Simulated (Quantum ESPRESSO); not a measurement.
# Angle-resolved view of trilayer P, part 2 of 5

Wanted: the bands by layer, the work function or ionisation potential, and valence spectra of trilayer P.

Quantum ESPRESSO 7.5; DFT, PBEsol, plane waves, ultrasoft GBRV pseudopotentials, scalar-relativistic.

So far: Starting point; Relaxing the atoms.

## Step 3: Self-consistent run

The self-consistent run comes first.

Input file scf.in:

```
&control
  calculation = 'scf'
  prefix = 'pes'
  outdir = './tmp'
  pseudo_dir = './pp'
  tprnfor = .true.
/
&system
  ibrav = 0
  nat = 12
  ntyp = 1
  ecutwfc = 40.0
  ecutrho = 200.0
  occupations = 'smearing'
  nbnd = 43
  smearing = 'fd'
  degauss = 0.00147
/
&electrons
  conv_thr = 7.2e-08
  mixing_beta = 0.3
  electron_maxstep = 120
  mixing_mode = 'local-TF'
/
ATOMIC_SPECIES
P 30.9738 p_pbesol_v1.5.uspp.F.UPF
CELL_PARAMETERS angstrom
 4.379300180 0.000000000 0.000000000
 0.000000000 3.316400230 0.000000000
 0.000000000 0.000000000 27.614767740
ATOMIC_POSITIONS crystal
P 0.419008630 0.000000000 0.717199360
P 0.080991370 0.500000000 0.717199360
P 0.920115640 0.500000000 0.640220850
P 0.579884360 0.000000000 0.640220850
P 0.420475570 0.500000000 0.538575750
P 0.079524430 0.000000000 0.538575750
P 0.920475570 0.000000000 0.461424250
P 0.579524430 0.500000000 0.461424250
P 0.420115640 0.000000000 0.359779150
P 0.079884360 0.500000000 0.359779150
P 0.919008630 0.500000000 0.282800640
P 0.580991370 0.000000000 0.282800640
K_POINTS automatic
6 8 1 0 0 0
```

Run with:

```sh
OMP_NUM_THREADS=1 mpirun -n 4 pw.x -nk 4 -in scf.in > scf.out
```

The program printed:

```text
[banner, memory and clock lines left out]
Program PWSCF v.7.5 starts

          URL

     Message from routine setup:
     using ibrav=0 with symmetry is DISCOURAGED, use correct ibrav instead

     G-vector sticks info

     bravais-lattice index     =            0
     lattice parameter (alat)  =       8.2757  a.u.
     unit-cell volume          =    2706.5101 (a.u.)^3
     number of atoms/cell      =           12
     number of atomic types    =            1
     number of electrons       =        60.00
     number of Kohn-Sham states=           43
     kinetic-energy cutoff     =      40.0000  Ry
     charge density cutoff     =     200.0000  Ry
     scf convergence threshold =      7.2E-08
     mixing beta               =       0.3000
     number of iterations used =            8  local-TF  mixing
     Exchange-correlation= SLA  PW   PSX  PSC
                           (   1   4  10   8   0   0   0)

     celldm(1)=   8.275678  celldm(2)=   0.000000  celldm(3)=   0.000000
     celldm(4)=   0.000000  celldm(5)=   0.000000  celldm(6)=   0.000000

     crystal axes: (cart. coord. in units of alat)
               a(1) = (   1.000000   0.000000   0.000000 )
               a(2) = (   0.000000   0.757290   0.000000 )
               a(3) = (   0.000000   0.000000   6.305749 )

     reciprocal axes: (cart. coord. in units 2 pi/alat)
               b(1) = (  1.000000  0.000000  0.000000 )
               b(2) = (  0.000000  1.320498  0.000000 )
               b(3) = (  0.000000  0.000000  0.158585 )

     PseudoPot. # 1 for P  read from file:
     ./pp/p_pbesol_v1.5.uspp.F.UPF
     Pseudo is Ultrasoft + core correction, Zval =  5.0
     Generated by new atomic code, or converted to UPF format
     Using radial grid of  903 points,  6 beta functions with:
                l(1) =   0
                l(2) =   0
                l(3) =   1
                l(4) =   1
                l(5) =   2
                l(6) =   2
     Q(r) pseudized with  8 coefficients,  rinner =    1.300   1.300   1.300
                                                       1.300   1.300

     atomic species   valence    mass     pseudopotential
     P                 5.00    30.97380     P ( 1.00)

      8 Sym. Ops., with inversion, found ( 4 have fractional translation)

   Cartesian axes

     site n.     atom                  positions (alat units)
         1        P      tau(   1) = (   0.4190086   0.0000000   4.5224791  )
         2        P      tau(   2) = (   0.0809914   0.3786450   4.5224791  )
         3        P      tau(   3) = (   0.9201156   0.3786450   4.0370720  )
         4        P      tau(   4) = (   0.5798844   0.0000000   4.0370720  )
         5        P      tau(   5) = (   0.4204756   0.3786450   3.3961235  )
         6        P      tau(   6) = (   0.0795244   0.0000000   3.3961235  )
         7        P      tau(   7) = (   0.9204756   0.0000000   2.9096255  )
         8        P      tau(   8) = (   0.5795244   0.3786450   2.9096255  )
         9        P      tau(   9) = (   0.4201156   0.0000000   2.2686770  )
        10        P      tau(  10) = (   0.0798844   0.3786450   2.2686770  )
        11        P      tau(  11) = (   0.9190086   0.3786450   1.7832699  )
        12        P      tau(  12) = (   0.5809914   0.0000000   1.7832699  )

     number of k points=    20  Fermi-Dirac smearing, width (Ry)=  0.0015
                       cart. coord. in units 2pi/alat
        k(    1) = (   0.0000000   0.0000000   0.0000000), wk =   0.0416667
        k(    2) = (   0.0000000   0.1650623   0.0000000), wk =   0.0833333
        k(    3) = (   0.0000000   0.3301245   0.0000000), wk =   0.0833333
        k(    4) = (   0.0000000   0.4951868   0.0000000), wk =   0.0833333
        k(    5) = (   0.0000000  -0.6602490   0.0000000), wk =   0.0416667
        k(    6) = (   0.1666667   0.0000000   0.0000000), wk =   0.0833333
        k(    7) = (   0.1666667   0.1650623   0.0000000), wk =   0.1666667
        k(    8) = (   0.1666667   0.3301245   0.0000000), wk =   0.1666667
        k(    9) = (   0.1666667   0.4951868   0.0000000), wk =   0.1666667
        k(   10) = (   0.1666667  -0.6602490   0.0000000), wk =   0.0833333
        k(   11) = (   0.3333333   0.0000000   0.0000000), wk =   0.0833333
        k(   12) = (   0.3333333   0.1650623   0.0000000), wk =   0.1666667
        k(   13) = (   0.3333333   0.3301245   0.0000000), wk =   0.1666667
        k(   14) = (   0.3333333   0.4951868   0.0000000), wk =   0.1666667
        k(   15) = (   0.3333333  -0.6602490   0.0000000), wk =   0.0833333
        k(   16) = (  -0.5000000   0.0000000   0.0000000), wk =   0.0416667
        k(   17) = (  -0.5000000   0.1650623   0.0000000), wk =   0.0833333
        k(   18) = (  -0.5000000   0.3301245   0.0000000), wk =   0.0833333
        k(   19) = (  -0.5000000   0.4951868   0.0000000), wk =   0.0833333
        k(   20) = (  -0.5000000  -0.6602490   0.0000000), wk =   0.0416667

     Dense  grid:   129311 G-vectors     FFT dimensions: (  40,  30, 240)

     Smooth grid:    92559 G-vectors     FFT dimensions: (  36,  30, 216)

     Initial potential from superposition of free atoms

     starting charge      59.9981, renormalised to      60.0000

     negative rho (up, down):  1.519E-04 0.000E+00
     Starting wfcs are   48 randomized atomic wfcs

     per-process dynamical memory:   142.4 Mb

     Self-consistent Calculation

     iteration #  1     ecut=    40.00 Ry     beta= 0.30
     Davidson diagonalization with overlap
     ethr =  1.00E-02,  avg # of iterations =  3.3

     Threshold (ethr) on eigenvalues was too large:
     Diagonalizing with lowered threshold

     Davidson diagonalization with overlap
     ethr =  2.61E-04,  avg # of iterations =  4.5

     negative rho (up, down):  9.747E-06 0.000E+00

     total energy              =    -185.74348405 Ry
     estimated scf accuracy    <       0.16087793 Ry

     iteration #  2     ecut=    40.00 Ry     beta= 0.30
     Davidson diagonalization with overlap
     ethr =  2.68E-04,  avg # of iterations =  1.1

     total energy              =    -185.71494648 Ry
     estimated scf accuracy    <       0.09938806 Ry

     iteration #  3     ecut=    40.00 Ry     beta= 0.30
     Davidson diagonalization with overlap
     ethr =  1.66E-04,  avg # of iterations =  1.1

     total energy              =    -185.71957050 Ry
     estimated scf accuracy    <       0.00341724 Ry

     iteration #  4     ecut=    40.00 Ry     beta= 0.30
     Davidson diagonalization with overlap
     c_bands:  1 eigenvalues not converged
     ethr =  5.70E-06,  avg # of iterations =  8.9

[...]
iteration #  8     ecut=    40.00 Ry     beta= 0.30
     Davidson diagonalization with overlap
     ethr =  3.41E-07,  avg # of iterations =  5.0

     negative rho (up, down):  1.156E-04 0.000E+00

     total energy              =    -185.72024302 Ry
     estimated scf accuracy    <       0.00012471 Ry

     iteration #  9     ecut=    40.00 Ry     beta= 0.30
     Davidson diagonalization with overlap
     ethr =  2.08E-07,  avg # of iterations =  2.2

     negative rho (up, down):  7.662E-04 0.000E+00

     total energy              =    -185.72028670 Ry
     estimated scf accuracy    <       0.00002149 Ry

     iteration # 10     ecut=    40.00 Ry     beta= 0.30
     Davidson diagonalization with overlap
     ethr =  3.58E-08,  avg # of iterations =  4.8

     negative rho (up, down):  1.509E-04 0.000E+00

     total energy              =    -185.72030559 Ry
     estimated scf accuracy    <       0.00000695 Ry

     iteration # 11     ecut=    40.00 Ry     beta= 0.30
     Davidson diagonalization with overlap
     ethr =  1.16E-08,  avg # of iterations =  3.5

     negative rho (up, down):  2.399E-04 0.000E+00

     total energy              =    -185.72030858 Ry
     estimated scf accuracy    <       0.00000084 Ry

     iteration # 12     ecut=    40.00 Ry     beta= 0.30
     Davidson diagonalization with overlap
     ethr =  1.41E-09,  avg # of iterations =  5.1

     negative rho (up, down):  3.040E-04 0.000E+00

     total energy              =    -185.72030939 Ry
     estimated scf accuracy    <       0.00000045 Ry

     iteration # 13     ecut=    40.00 Ry     beta= 0.30
     Davidson diagonalization with overlap
     ethr =  7.45E-10,  avg # of iterations =  2.2

     negative rho (up, down):  3.738E-04 0.000E+00

     total energy              =    -185.72030936 Ry
     estimated scf accuracy    <       0.00000016 Ry

     iteration # 14     ecut=    40.00 Ry     beta= 0.30
     Davidson diagonalization with overlap
     ethr =  2.75E-10,  avg # of iterations =  3.5

     negative rho (up, down):  3.872E-04 0.000E+00

     End of self-consistent calculation

          k = 0.0000 0.0000 0.0000 ( 11629 PWs)   bands (ev):

   -13.5611 -13.3983 -13.2527 -11.0735 -10.7010 -10.3866  -7.2599  -7.1429
    -7.0733  -4.7436  -4.2954  -3.7463  -3.2291  -3.1938  -2.7127  -2.6828
    -2.5196  -2.2467  -1.9022  -1.7777  -1.6560  -0.4784  -0.2539  -0.2118
     0.0007   0.1805   0.4515   0.9491   1.8372   2.5907   2.6408   2.8921
     3.1220   3.2442   3.2683   3.4149   4.2157   4.4689   4.5862   5.0724
     5.2383   5.3548   6.1821

          k = 0.0000 0.1651 0.0000 ( 11581 PWs)   bands (ev):

   -13.3748 -13.2129 -13.0685 -10.8802 -10.5088 -10.1953  -7.3745  -7.2842
    -7.2424  -4.5822  -4.1363  -3.6017  -3.3493  -3.0832  -3.0271  -2.8803
    -2.6546  -2.5298  -2.4936  -2.4550  -2.3680  -0.8530  -0.8470  -0.6915
    -0.3826  -0.1424   0.5563   1.0963   1.8237   2.3568   2.7587   3.2954
     3.3501   4.1118   4.3416   4.3776   4.4965   4.5237   4.7582   5.4562
     5.6021   5.6617   6.4806

          k = 0.0000 0.3301 0.0000 ( 11579 PWs)   bands (ev):

   -12.8207 -12.6621 -12.5219 -10.3026  -9.9351  -9.6243  -7.9936  -7.9401
    -7.9309  -4.5692  -4.3673  -4.1971  -4.1213  -3.6876  -3.4666  -3.4165
    -3.3851  -3.2090  -2.5444  -2.0977  -1.9436  -1.5838  -1.1733  -0.7041
    -0.2378   0.0427   0.6602   1.0114   1.3193   1.4070   2.5000   2.6982
     3.1560   3.2781   4.0639   4.1388   4.5818   4.8742   5.0010   5.0684
     5.4046   5.8579   5.8588

          k = 0.0000 0.4952 0.0000 ( 11542 PWs)   bands (ev):

   -11.9169 -11.7649 -11.6331  -9.3490  -9.2992  -9.1882  -9.1092  -8.9889
[...]
4.7049   4.7578   4.9403

          k = 0.0000-0.6602 0.0000 ( 11536 PWs)   bands (ev):

[...]
3.7069   3.7069   5.4622

          k = 0.1667 0.0000 0.0000 ( 11603 PWs)   bands (ev):

[...]
4.9927   5.0293   6.7472

          k = 0.1667 0.1651 0.0000 ( 11614 PWs)   bands (ev):

[...]
5.5409   5.5851   5.7836

          k = 0.1667 0.3301 0.0000 ( 11558 PWs)   bands (ev):

[...]
5.7830   5.8312   6.4364

          k = 0.1667 0.4952 0.0000 ( 11542 PWs)   bands (ev):

[...]
4.7308   4.9228   5.9414

          k = 0.1667-0.6602 0.0000 ( 11532 PWs)   bands (ev):

[...]
4.8866   4.8868   5.4147

          k = 0.3333 0.0000 0.0000 ( 11556 PWs)   bands (ev):

[...]
4.9047   5.5111   5.5952

          k = 0.3333 0.1651 0.0000 ( 11558 PWs)   bands (ev):

[...]
5.1765   5.4301   5.5838

          k = 0.3333 0.3301 0.0000 ( 11538 PWs)   bands (ev):

[...]
6.2224   6.6634   6.7170

          k = 0.3333 0.4952 0.0000 ( 11549 PWs)   bands (ev):

[...]
5.6331   5.8187   6.0634

          k = 0.3333-0.6602 0.0000 ( 11558 PWs)   bands (ev):

[...]
5.4498   5.4498   6.4854

          k =-0.5000 0.0000 0.0000 ( 11528 PWs)   bands (ev):

[...]
5.1531   5.1532   5.3313

          k =-0.5000 0.1651 0.0000 ( 11568 PWs)   bands (ev):

[...]
5.5348   5.5349   5.8921

          k =-0.5000 0.3301 0.0000 ( 11526 PWs)   bands (ev):

[...]
6.4127   6.4127   7.0268

          k =-0.5000 0.4952 0.0000 ( 11572 PWs)   bands (ev):

[...]
-3.6976  -3.6976  -2.5145  -2.5145  -2.0255  -2.0255  -1.5885  -1.5885
    -0.4935  -0.4935   0.2629   0.2629   0.7689   0.7689   4.0783   4.0783
     4.5475   4.5475   5.3796   5.3796   5.5870   5.5870   5.6034   5.6034
     5.7185   5.7185   7.0926

          k =-0.5000-0.6602 0.0000 ( 11604 PWs)   bands (ev):

   -10.1314 -10.1314 -10.0955 -10.0955 -10.0949 -10.0949  -8.0744  -8.0744
    -8.0304  -8.0304  -8.0262  -8.0262  -3.7484  -3.7484  -3.7256  -3.7256
    -3.3234  -3.3234  -3.2146  -3.2146  -2.8167  -2.8167  -2.8090  -2.8090
     0.1785   0.1785   0.2251   0.2251   0.4867   0.4867   4.0828   4.0828
     4.3816   4.3816   4.5344   4.5344   6.1398   6.1399   6.2126   6.2126
     6.2140   6.2140   7.1245

     the Fermi energy is     2.4286 ev

!    total energy              =    -185.72030934 Ry
     estimated scf accuracy    <       0.00000003 Ry
     smearing contrib. (-TS)   =      -0.00014844 Ry
     internal energy E=F+TS    =    -185.72016090 Ry

     The total energy is F=E-TS. E is the sum of the following terms:
     one-electron contribution =   -1663.18978533 Ry
     hartree contribution      =     849.54368895 Ry
     xc contribution           =     -70.40472703 Ry
     ewald contribution        =     698.33066251 Ry

     convergence has been achieved in  14 iterations

     negative rho (up, down):  3.872E-04 0.000E+00

     Forces acting on atoms (cartesian axes, Ry/au):

     atom    1 type  1   force =     0.00040087    0.00000000    0.00297105
     atom    2 type  1   force =    -0.00040087   -0.00000000    0.00297105
     atom    3 type  1   force =     0.00075907    0.00000000    0.00164939
     atom    4 type  1   force =    -0.00075907    0.00000000    0.00164939
     atom    5 type  1   force =    -0.00009322   -0.00000000    0.00027664
     atom    6 type  1   force =     0.00009322    0.00000000    0.00027664
     atom    7 type  1   force =    -0.00009322    0.00000000   -0.00027664
     atom    8 type  1   force =     0.00009322   -0.00000000   -0.00027664
     atom    9 type  1   force =     0.00075907   -0.00000000   -0.00164939
     atom   10 type  1   force =    -0.00075907   -0.00000000   -0.00164939
     atom   11 type  1   force =     0.00040087    0.00000000   -0.00297105
     atom   12 type  1   force =    -0.00040087   -0.00000000   -0.00297105

     Total force =     0.007034     Total SCF correction =     0.000314

     XML data file, charge density, pseudopotentials, collected wavefunctions

                                        0.00s GPU  (     363 calls)
```

The job ended after 40 s (4 MPI ranks of AMD EPYC 9R45, shared host).

Numbers from this step:

| Property | Result |
| --- | --- |
| free energy | -2526.8535 eV |
| Fermi energy | 2.429 eV |

## Step 4: Planar potential and vacuum level

pp.x writes the bare plus Hartree potential and average.x takes its planar mean, whose flat part in the vacuum is the vacuum level.

Input file pp.in:

```
&inputpp
  prefix = 'pes'
  outdir = './tmp'
  filplot = 'v.dat'
  plot_num = 11
/
```

Input file average.in:

```
1
v.dat
1.0
400
3
3.779
```

Run with:

```sh
OMP_NUM_THREADS=1 pp.x -in pp.in > pp.out
OMP_NUM_THREADS=1 average.x < average.in > average.out
```

The program printed:

```text
[banner, memory and clock lines left out]
Program POST-PROC v.7.5 starts

          URL

     ./tmp/pes.save/

     IMPORTANT: XC functional enforced from input :
     Exchange-correlation= PBESOL
                           (   1   4  10   8   0   0   0)
     Any further DFT definition will be discarded
     Please, verify this is what you really want

     G-vector sticks info

     negative rho (up, down):  3.872E-04 0.000E+00

     Calling punch_plot, plot_num =  11
     Writing data to file  v.dat
     Message from routine chdens:
     namelist plot not found or invalid, exiting
```

Run time: 3 s. Hardware: 1 MPI rank.

Numbers from this step:

```yaml
work_function_upper_face: 4.436 eV
work_function_lower_face: 4.436 eV
```

The planar mean, electrostatic potential oscillates, so the rows of the table below give means over windows of 2.45 Å about each position, cut where the curve ends. Its maxima inside the range that stand out by 2 % of the span (Å: eV): 8.9: -0.897, 11.3: 2.60, 13.8: -0.879, 16.3: 2.60, 18.7: -0.897. Its minima: 7.8: -18.2, 9.9: -18.3, 12.8: -18.3, 14.8: -18.3, 17.7: -18.3, 19.8: -18.2.

From the Fermi level. The planar mean, electrostatic potential by z; means over each step:

```
z (Å)  planar mean, electrostatic potential (eV)
 1.23                                       4.44
 3.68                                       4.43
 6.12                                       2.40
 8.58                                      -9.42
11.03                                      -4.33
13.47                                      -9.32
15.93                                      -4.48
18.38                                      -9.19
20.83                                      -3.05
23.28                                       4.43
25.73                                       4.44
```

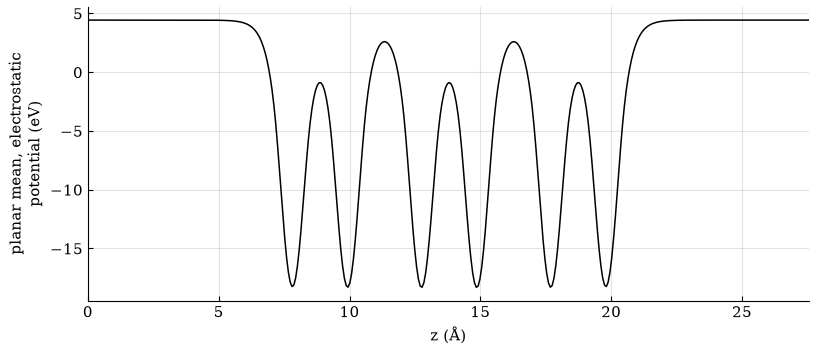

Planar mean, electrostatic potential against z.

(Continued in part 3 of 5.)

[Logs are printed without paths, hosts, clocks, repeated set-up lines and the standing remarks that a program may print on its own settings, such as how far it seeks lower states.]

[Hosts, paths, dates, database ids (printed as entryN), source tags and the programs' standing remarks are cut or masked in the printed files.]

[Maps of the electrostatic potential energy from the unnamed code leave out the sawtooth potential of an applied field or a dipole correction, so their vacuum need not be flat; work functions include it.]
